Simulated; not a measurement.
# CaC₂: electron bands by PBEsol and r²SCAN

CaC₂ in the orthorhombic space group Immm, with a = 3.733 Å, b = 4.844 Å and c = 5.261 Å. The same cell and path were run with PBEsol and r²SCAN. Each set has its zero at its own valence-band top.

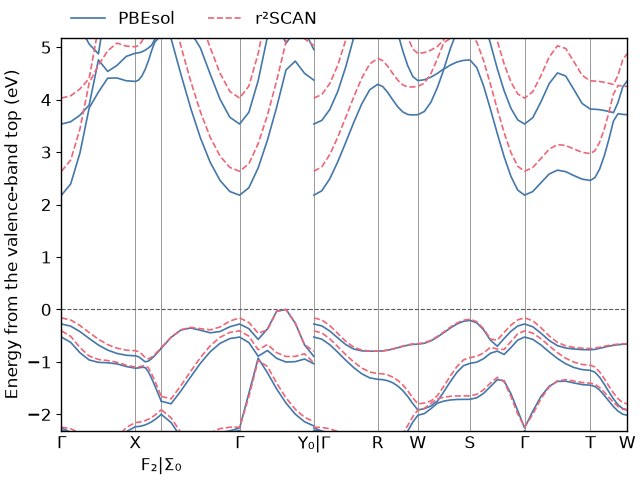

| functional | gap on the path (eV) | smallest vertical gap (eV) | valence top | conduction bottom |
| --- | --- | --- | --- | --- |
| PBEsol | 2.18 | 2.46 | between Y₀ and Γ (about 37 % of the way from Y₀) | Γ |
| r²SCAN | 2.63 | 2.79 | between Y₀ and Γ (about 37 % of the way from Y₀) | Γ |

r²SCAN gives the widest gap on this path, 2.63 eV, and PBEsol the narrowest, 2.18 eV: 0.45 eV apart. Both band edges stay at the same points. The structure is taken as given: this run doesn't tell whether it is the form that the compound takes at room conditions.

Unless a measurement is named, the values are calculated.

What the underlying runs cost (CaC2, 3 atoms, k-mesh 10×10×10), all on 2 threads of Arm Neoverse V1, shared host:

| run | level | cutoff | dense mesh | wall time |
| --- | --- | --- | --- | --- |
| cell relaxation | PBEsol | 420 eV | – | 8.4 s |
| SCF, dense-mesh levels and bands, from a saved state | PBEsol | 420 eV | 12×12×12 | 8.8 s |
| SCF | r2SCAN | 500 eV | – | 10 s |
| SCF, dense-mesh levels and bands, from a saved state | r2SCAN | 500 eV | 12×12×12 | 18 s |
